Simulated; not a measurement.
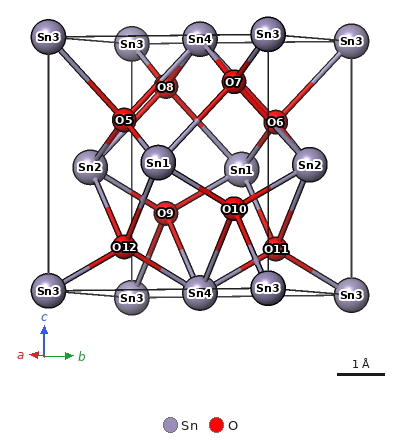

The structure as given in the input (ball-and-stick view of the cell of the calculation, seen at an oblique angle; atoms are numbered from 1 in the order of the input). An atom can appear more than once, as a periodic image.

**SnO2: single-point calculation**

- system: SnO2 (12 atoms in the cell)
- method: DFT r2SCAN, scalar-relativistic, plane waves, PAW, no spin polarisation

The structure derives from a Materials Project entry. It belongs to a series of runs on one base structure; here: band edges sought over the zone. Figures and captions count atoms from 1; the log counts them from 0 in places.

**Input file**
```yaml
crystal:
  lattice:
    - [3.5494058091, -3.5494058091, 0.0]
    - [3.5494058091, 3.5494058091, 0.0]
    - [0.0, 0.0, 5.4266603692]
  atoms:
    - { symbol: Sn, position: [0.0, 0.5, 0.5] }
    - { symbol: Sn, position: [0.5, 0.0, 0.5] }
    - { symbol: Sn, position: [0.0, 0.0, 0.0] }
    - { symbol: Sn, position: [0.5, 0.5, 0.0] }
    - { symbol: O, position: [0.75, 0.25, 0.6772654597] }
    - { symbol: O, position: [0.25, 0.75, 0.6772654597] }
    - { symbol: O, position: [0.75, 0.75, 0.8227345403] }
    - { symbol: O, position: [0.25, 0.25, 0.8227345403] }
    - { symbol: O, position: [0.25, 0.25, 0.3227345403] }
    - { symbol: O, position: [0.75, 0.75, 0.3227345403] }
    - { symbol: O, position: [0.25, 0.75, 0.1772654597] }
    - { symbol: O, position: [0.75, 0.25, 0.1772654597] }
basis:
  ecutwfc: 500
kpoints:
  mp_grid: { grid: [6, 6, 6] }
  band_path: { path: [VBM, CBM], npoints: 2 }
hamiltonian:
  xc: r2scan
scf:
  occupations: { method: gaussian, width: 0.02 }
output:
  forces: true
  stress: true
  eigenvalues: true
checkpoint:
  read: start.run
  write: ck
  compress: false
  write_wavefunctions: false
  write_every: 100000
```

Machine: 2 threads of Intel Xeon @ 3.00GHz (Skylake/Cascade Lake), 32 GiB of memory available, shared host.

Command:
```bash
dft run input.yaml --threads 2 --pin off --max-ram 5120MiB --backend cpu --events-out ev --progress --plain --runs-dir out
```

**Output**
```
Engine: dft, x86_64-unknown-linux-gnu
Pseudopotentials: kind: paw
Pseudopotential: Sn, paw, valence charge 14, recommended cutoff 500 eV (meta_gga), Sn.paw
Pseudopotential: O, paw, valence charge 6, recommended cutoff 500 eV (meta_gga), O.paw
Functional definition: r2SCAN
  parameter k0 = 0.174
  parameter k1 = 0.065
  parameter a1 = 4.9479
  exchange = r2scan_x(k0 = k0, k1 = k1, a1 = a1)
  correlation = r2scan_c
Crystal: 12 atoms, lattice volume = 136.733 Å³
Basis set: ecut = 500 eV, 3471 PW (Γ), exchange–correlation on 160×160×160 points (64 copies of the dense FFT grid, shifted against one another)
Bands: 64, of which v1, the nominal top of the filled ones, is band 52 counted from 1 (51 counted from 0)
Symmetry: 32 space group operations
Space group: P42/nmc (ITA 137), of the structure as read, at distance tolerance 5.2e-5 Å
k-points: 40 of 216
Non-local potential: Sn, projectors of the file, l = 0: 2, l = 1: 2, l = 2: 2, l = 3: 2
Non-local potential: O, projectors of the file, l = 0: 2, l = 1: 2, l = 2: 1
PAW form: soft (Blöchl's): semilocal exchange-correlation on the pseudo side does not see the compensation charge
PAW frozen core: Sn, regenerated for the run's functional (the file was generated under x = pbe(κ = 0.804, μ = 0.2195149727645171), c = pbe(β = 0.06672455060314922))
PAW frozen core: O, regenerated for the run's functional (the file was generated under x = pbe(κ = 0.804, μ = 0.2195149727645171), c = pbe(β = 0.06672455060314922))
PAW one-centre angular grid: Sn, 590 points (default); XC on 249 of its mesh's 2787 points in the sphere
PAW one-centre angular grid: O, 302 points (default); XC on 160 Gauss nodes
Initial density: read from a saved state, or passed on in memory by an earlier SCF of this step, an earlier step, the calling program or the single point that the run made first
Initial wavefunctions: pseudopotential atomic-orbital guess
Functional: x = r2scan, c = r2scan; τ floored in thin density (d = 2e-4 eV/Å³)
iter 1 solved again at ethr=9.00e-8 eV; its pass at ethr=3.10e-3 eV (dr2=9.36e-5 eV) is discarded
SCF iter   1: F=—  HF=-28702.705041 eV  |F-HF|=—  |Δ(HF+E_count)|=         —  Δρ=2.69e-6  dr2=6.93e-9  dr2_τ=7.92e-10  ethr=9.00e-8  ⟨swp⟩=3.2  Hψ=17693  notcnv=0
eigensolver tolerance schedule: the retry pair's looser diagonalisation over-reported the residual by 13501.12 of it (diagonalisation noise at 0.64 of the residual, at the tolerance the schedule requests for it); recorded, not acted on — ethr = c·dr2/N_el stays at c = 1.0e-1
preconditioner: auto → Resta (q_TF=auto, 2.607 Å⁻¹)  ε∞=3.5  [insulator: Δε(μ)=1.702 eV  Ē_g=20.358 eV  σ=0.020 eV  W_gap=1.00  n_scr=32 (ndim 8)  ℏωp=32.4 eV  f_vac=0.026  D(μ)=0.00/eV (n_scr^D=0)  ε∞_Penn≈3.5]
SCF iter   2: F=-28702.705041 eV  HF=-28702.705041 eV  |F-HF|=2.49e-9  |Δ(HF+E_count)|=   2.86e-9  Δρ=1.72e-6  dr2=2.97e-9  dr2_τ=8.68e-10  ethr=6.66e-12  ⟨swp⟩=7.2  Hψ=11116  notcnv=0
SCF 1 converged in 2 iterations: F = -28702.705041 eV  dr2 = 2.97e-9
  greatest PAW one-centre occupation: 0.994 electrons in one spin orbital (limit 2), on the Sn atom at site 3 (counted from 0), in its partial waves of l = 2
NSCF: frozen V_eff on 40 k-points
NSCF: frozen V_eff on 40 k-points
NSCF: frozen V_eff on 40 k-points
NSCF: frozen V_eff on 22 k-points
NSCF: frozen V_eff on 6 k-points
NSCF: frozen V_eff on 5 k-points
NSCF: frozen V_eff on 5 k-points
NSCF: frozen V_eff on 5 k-points
NSCF: frozen V_eff on 5 k-points
NSCF: frozen V_eff on 3 k-points
SCF converged after 2 iterations
Free energy (F): -28702.705041 eV
Harris-Foulkes:  -28702.705041 eV  (|F-HF|=2.49e-9)
Internal energy: -28702.705041 eV  (E = F + TS)
E sigma→0 (E₀):  -28702.705041 eV
Fermi energy:    10.689302 eV
--- Per-component energies (eV) ---
  E_band       = -211.587592
  E_kinetic    = 2171.677955
  E_local      = -5076.011017  (includes V_loc(G=0)·N_el)
  E_nonlocal   = 261.826912
  E_hartree    = 2713.911495
  E_xc         = -2073.482829
  E_vxc        = -1247.070761  (∫ρ·V_xc dr)
  E_paw        = -17967.548679  (= ΣΔE_a)
  E_vpaw       = -1827.874685  (= ΣTr[D̂ρ^β])
  E_aug_tail   = 0.008121  (compensation charges beyond the density's cutoff)
  E_vtau       = 78.034697  (kinetic-family band-sum trace: ∫τ·v_τ [+ j·A + Jᵃ·Aᵃ] dr)
  E_ewald      = -8735.772751
  E_core_change = 2.685752  (= ΣΔE_core)
  E_smearing   = -0.000000  (= −TS)
  E_closure    = -0.000000  (closes the sum)
  Σ components = -28702.705041   (vs F -28702.705041, Δ=0.00e0)
--- Forces (eV/Å), atoms counted from 1 ---
  atom   1  Sn     0.00000000     0.00000000    -0.00000000
  atom   2  Sn     0.00000000     0.00000000     0.00000000
  atom   3  Sn     0.00000000     0.00000000    -0.00000000
  atom   4  Sn     0.00000000     0.00000000    -0.00000000
  atom   5  O      0.00000000     0.00000000    -0.00156251
  atom   6  O      0.00000000    -0.00000000    -0.00156251
  atom   7  O      0.00000000     0.00000000     0.00156251
  atom   8  O      0.00000000     0.00000000     0.00156251
  atom   9  O      0.00000000    -0.00000000     0.00156251
  atom  10  O      0.00000000    -0.00000000     0.00156251
  atom  11  O     -0.00000000    -0.00000000    -0.00156251
  atom  12  O     -0.00000000    -0.00000000    -0.00156251
  max |Σ_I F_I| component: 3.47e-18 eV/Å
--- Stress (GPa, compression-positive) ---
        0.025337       0.000000       0.000000
       -0.000000       0.025337       0.000000
        0.000000       0.000000       0.062341
  P = ⅓ Tr σ = 0.0377 GPa (0.377 kbar)
--- Band table (eV; the first three rows and the last of 40) ---
  k-point 0: bands = ["-11.5719", "-11.3820", "-11.3820", "-11.3055", "-10.8623", "-10.8623", "-10.7662", "-10.7174", "-10.7174", "-10.6940", "-10.6004", "-10.6004", "-10.5754", "-10.5754", "-10.5538", "-10.5538", "-10.4897", "-10.4897", "-10.4447", "-10.4188", "-9.9091", "-8.0133", "-8.0133", "-7.6225", "-7.2788", "-6.5125", "-6.5125", "-5.9215", "2.1096", "2.1096", "3.5726", "5.1560", "5.1560", "5.3683", "5.3683", "5.4612", "5.4612", "7.1262", "7.7919", "7.7919", "8.0575", "8.0575", "8.6060", "8.6060", "9.0382", "9.4291", "9.4291", "9.4532", "9.7077", "9.7077", "9.8383", "9.8383", "11.5402", "14.7226", "16.4052", "16.4052", "18.0834", "18.2640", "18.2640", "18.4923", "20.4906", "20.4906", "20.6382", "21.8088"]
  k-point 1: bands = ["-11.5569", "-11.3552", "-11.3552", "-11.3262", "-10.9091", "-10.9091", "-10.7599", "-10.7099", "-10.7099", "-10.6970", "-10.6084", "-10.6084", "-10.5706", "-10.5706", "-10.5537", "-10.5537", "-10.4944", "-10.4944", "-10.4430", "-10.4205", "-9.8188", "-8.0530", "-7.9094", "-7.9094", "-6.9148", "-6.6157", "-6.6157", "-5.9537", "2.1413", "2.1413", "3.8133", "5.2405", "5.2405", "5.2566", "5.2566", "5.6859", "5.6859", "7.2705", "7.3403", "7.3403", "8.1909", "8.3837", "8.3837", "8.7585", "8.7585", "9.0841", "9.0841", "9.4088", "9.7201", "9.7201", "9.7948", "9.7948", "12.1314", "14.7151", "16.4916", "16.4916", "17.8878", "18.0301", "18.6237", "18.6237", "20.7022", "20.7022", "21.2140", "21.7619"]
  k-point 2: bands = ["-11.5138", "-11.3806", "-11.2779", "-11.2779", "-11.0246", "-11.0246", "-10.7438", "-10.7072", "-10.6894", "-10.6894", "-10.6297", "-10.6297", "-10.5589", "-10.5589", "-10.5531", "-10.5531", "-10.5062", "-10.5062", "-10.4382", "-10.4252", "-9.5555", "-8.6224", "-7.6326", "-7.6326", "-6.8925", "-6.8925", "-6.5239", "-6.0551", "2.2094", "2.2094", "4.5049", "5.0006", "5.0006", "5.5348", "5.5348", "6.3147", "6.3147", "6.7511", "6.7511", "6.8550", "7.6788", "8.2375", "8.2375", "8.6457", "8.6457", "8.9248", "9.0912", "9.0912", "9.6589", "9.6589", "9.7437", "9.7437", "13.1693", "14.5836", "16.6784", "16.6784", "17.3905", "17.4761", "19.5238", "19.5238", "21.2836", "21.2836", "21.6691", "21.6691"]
  k-point 39: bands = ["-11.3532", "-11.3532", "-11.3532", "-11.3532", "-10.9896", "-10.9896", "-10.9896", "-10.9896", "-10.6619", "-10.6619", "-10.6619", "-10.6619", "-10.5456", "-10.5456", "-10.5456", "-10.5456", "-10.4605", "-10.4605", "-10.4605", "-10.4605", "-7.7948", "-7.7948", "-7.7948", "-7.7948", "-7.2679", "-7.2679", "-7.2679", "-7.2679", "3.8145", "3.8145", "3.8145", "3.8145", "6.3200", "6.3200", "6.3200", "6.3200", "6.8112", "6.8112", "6.8112", "6.8112", "8.0740", "8.0740", "8.0740", "8.0740", "8.5195", "8.5195", "8.5195", "8.5195", "8.5960", "8.5960", "8.5960", "8.5960", "15.4165", "15.4165", "15.4165", "15.4165", "19.1671", "19.1671", "19.1671", "19.1671", "21.2744", "21.2744", "21.2744", "21.2744"]
```

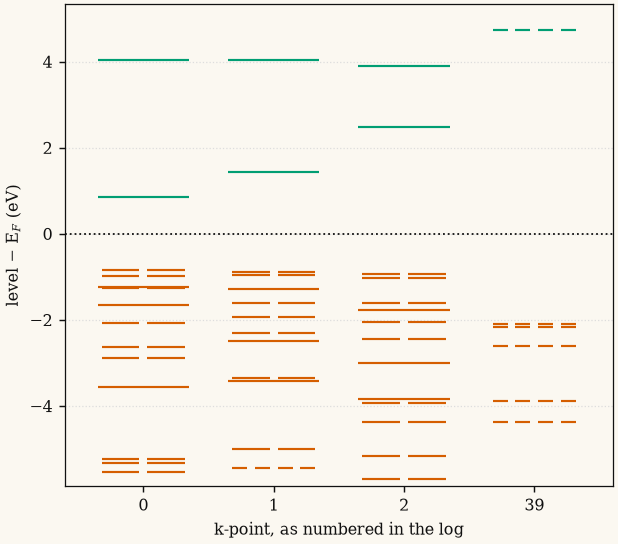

Kohn–Sham levels near the Fermi level (dotted) at the few k-points that the log prints; levels within 0.02 eV of each other stand side by side. Among these points the highest filled and lowest empty levels are 1.70 eV apart, which is the gap on the mesh.

**Summary**

| quantity | value |
| --- | --- |
| outcome | converged |
| space group (tolerance 0.01 Å) | P4₂/nmc (137) |
| electrons treated | 104 |
| free energy | −28702.7050 eV |
| Fermi energy | 10.689 eV |
| gap on the k-point mesh | 1.70 eV |
| gap on the band path | 1.70 eV |
| pressure | 0.04 GPa |
| largest force (length of the vector) | 0.002 eV/Å |
| wall time | 34 s (CPU time 68 s) |
| peak memory | 0.87 GiB |
